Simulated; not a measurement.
# CHSi (doublet): inputs that go wrong at distance Si1–H3 = 2.120 Å

2 inputs are run for CHSi (doublet) as typed; the log has to tell whether the result can be used and what must change.

Method: the settings change from run to run; program: unnamed code, Gaussian basis.

## 1. The geometry

The geometry derives from a PBE0/def2-TZVP stationary point (not a proven minimum). One bond is set to the value named and the two fragments are kept rigid.

3 atoms, charge 0, spin multiplicity 2.

Atoms are counted from 1 here; the program's logs count them from 0.

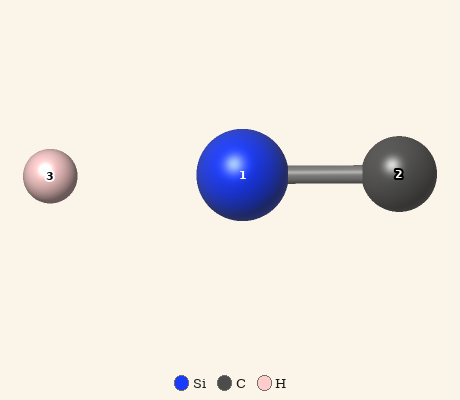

The geometry (silicon blue, carbon dark grey, hydrogen pink); atoms are numbered from 1 in the order of the file.

As a file:

```xyz
3

Si    0.0000    0.0000   -0.1312
C     0.0000    0.0000   -1.8575
H     0.0000    0.0000    1.9888
```

## 2. Try 1

Input file in.yaml:

```yaml
crystal:
  periodic: [false, false, false]
  atoms:
    - {symbol: Si, position_ang: [0.000000, 0.000000, -0.131243]}
    - {symbol: C, position_ang: [0.000000, 0.000000, -1.857513]}
    - {symbol: H, position_ang: [0.000000, 0.000000, 1.988757]}
basis:
  gaussian: {orbitals: aug-cc-pVDZ, fitting: {mean_field: def2-universal-jkfit}}
magnetization: {spin_polarized: false, initial_magnetization: 7}
correlation: {method: bccd_t, electrons: outside_noble_gas}
```

Launch:

```sh
$ dft run in.yaml --threads 1 --pin off --events-out ev --progress --plain --max-ram 2393MiB
```

The program printed:

```text
Functional definition: HF
  name "HF"
  cite "Fock, Z. Phys. 61, 126 (1930) doi:10.1007/BF01340294"
  parent pbe
  exchange = exact_x
  correlation = 0
221 factors; integrals over basis functions are off by at most 5.4e-1 eV
mean field evaluation 1: about -8894.4779 eV, gradient 1.3e1 eV
mean field evaluation 2: about -8896.8245 eV, gradient 5.5e0 eV
mean field evaluation 4: about -8897.1026 eV, gradient 1.6e0 eV
mean field evaluation 8: about -8897.1678 eV, gradient 1.9e-6 eV
mean field -8897.16775283 eV, -326.9648841997 hartree, gradient 1.9e-6 eV, S^2 15.750000; 0 other end points of the search recorded, 0 dependent functions left out
mean field evaluation 16: about -8895.9776 eV, gradient 1.0e1 eV
6 core orbitals not correlated: weight in the atoms' cores, before any rotation towards them, 1.000 or more for the frozen orbitals, at most 0.000 for the correlated occupied ones
reference -8897.16775283 eV, -326.9648841997 hartree; 8, 1 occupied and 45, 52 virtual orbitals, 221 factors
second order -2.34842484 eV of doubles, -0.04634713 eV of singles
cycle   1  -2.83885987 eV  change   -4.4e-1 eV  update   5.2e-2
cycle   2  -2.98376054 eV  change   -1.4e-1 eV  update   2.1e-2
cycle   3  -2.99064434 eV  change   -6.9e-3 eV  update   7.5e-3
cycle   4  -2.98889310 eV  change    1.8e-3 eV  update   2.4e-3
cycle   5  -2.98945685 eV  change   -5.6e-4 eV  update   9.2e-4
cycle   6  -2.98938421 eV  change    7.3e-5 eV  update   2.3e-4
cycle   7  -2.98942784 eV  change   -4.4e-5 eV  update   7.6e-5
cycle   8  -2.98944654 eV  change   -1.9e-5 eV  update   2.9e-5
cycle   9  -2.98943087 eV  change    1.6e-5 eV  update   1.1e-5
cycle  10  -2.98943644 eV  change   -5.6e-6 eV  update   4.2e-6
perturbative correction -0.07703172 eV, -0.0028308634 hartree
Total energy: -8900.23422099 eV, -327.0775748258 hartree
```

Wall time 1.4 s (1 thread of Arm Neoverse V1, shared host).

What is wrong: The run converged, which proves nothing about the input. Far too many unpaired electrons are asked for. Its energy belongs to the state of multiplicity 8, not to the doublet that was meant. To mend it, set initial_magnetization to that of the wanted state.

## 3. Try 2

Input file in.yaml:

```yaml
crystal:
  periodic: [false, false, false]
  atoms:
    - {symbol: Si, position_ang: [0.000000, 0.300000, -1.857513]}
    - {symbol: C, position_ang: [0.000000, 0.000000, -1.857513]}
    - {symbol: H, position_ang: [0.000000, 0.000000, 1.988757]}
basis:
  gaussian: {orbitals: STO-3G, fitting: {mean_field: def2-universal-jkfit}}
magnetization: {spin_polarized: false, initial_magnetization: 1}
correlation: {active_space: {window: {electrons: 13, orbitals: 8}, states: [{multiplicity: 2, weights: [1, 0.5, 1, 0.5]}, {multiplicity: 4, weights: [1]}], root: 3}}
output: {forces: true}
```

Launched as before.

The program printed (excerpt; [...] marks lines left out):

```text
Functional definition: HF
  name "HF"
  cite "Fock, Z. Phys. 61, 126 (1930) doi:10.1007/BF01340294"
  parent pbe
[...]
221 factors; integrals over basis functions are off by at most 9.0e-3 eV
[...]
mean field -7737.50833714 eV, -284.3481867183 hartree, gradient 1.2e-6 eV, S^2 0.750000; 0 other end points of the search recorded, 0 dependent functions left out
reference -7737.50833714 eV, -284.3481867183 hartree; 11, 10 occupied and 4, 5 virtual orbitals, 221 factors
state -7737.82746222 eV, -284.3599143488 hartree
state -7727.58005638 eV, -283.9833291302 hartree
state -7725.81352648 eV, -283.9184103537 hartree
state -7724.77798238 eV, -283.8803548098 hartree
state -7727.56450490 eV, -283.9827576237 hartree
[...]
Total energy: -7724.77798238 eV, -283.8803548098 hartree
Atom 0 at     0.000000     0.300000    -1.857513 Å, force     0.000000  8127.153140     0.105498 eV/Å
Atom 1 at     0.000000     0.000000    -1.857513 Å, force    -0.000000 -8127.161368    -0.056719 eV/Å
Atom 2 at     0.000000     0.000000     1.988757 Å, force     0.000000     0.008229    -0.048779 eV/Å
Dipole moment:     0.000000    -0.223368    -0.008561 e Å
```

Wall time 2.4 s (1 thread of Arm Neoverse V1, shared host).

What is wrong: The run converged, which proves nothing about the input. One atom lies on top of another. The shortest distance is 0.30 Å, against 1.73 Å in the geometry of step 1. Its energy belongs to another geometry. To mend it, restore its position.

## 4. How the runs ended

```csv
try,level,ended,cause,time
1,BCCD(T) on ROHF/aug-cc-pVDZ,converged,far too many unpaired electrons are asked for,1.4 s
2,"CASSCF(13,8)/STO-3G",converged,one atom lies on top of another,2.4 s
```

2 converged. The input that converges on a wrong geometry or spin is the dangerous one: no error points at it, so geometry and ⟨S²⟩ have to be checked.
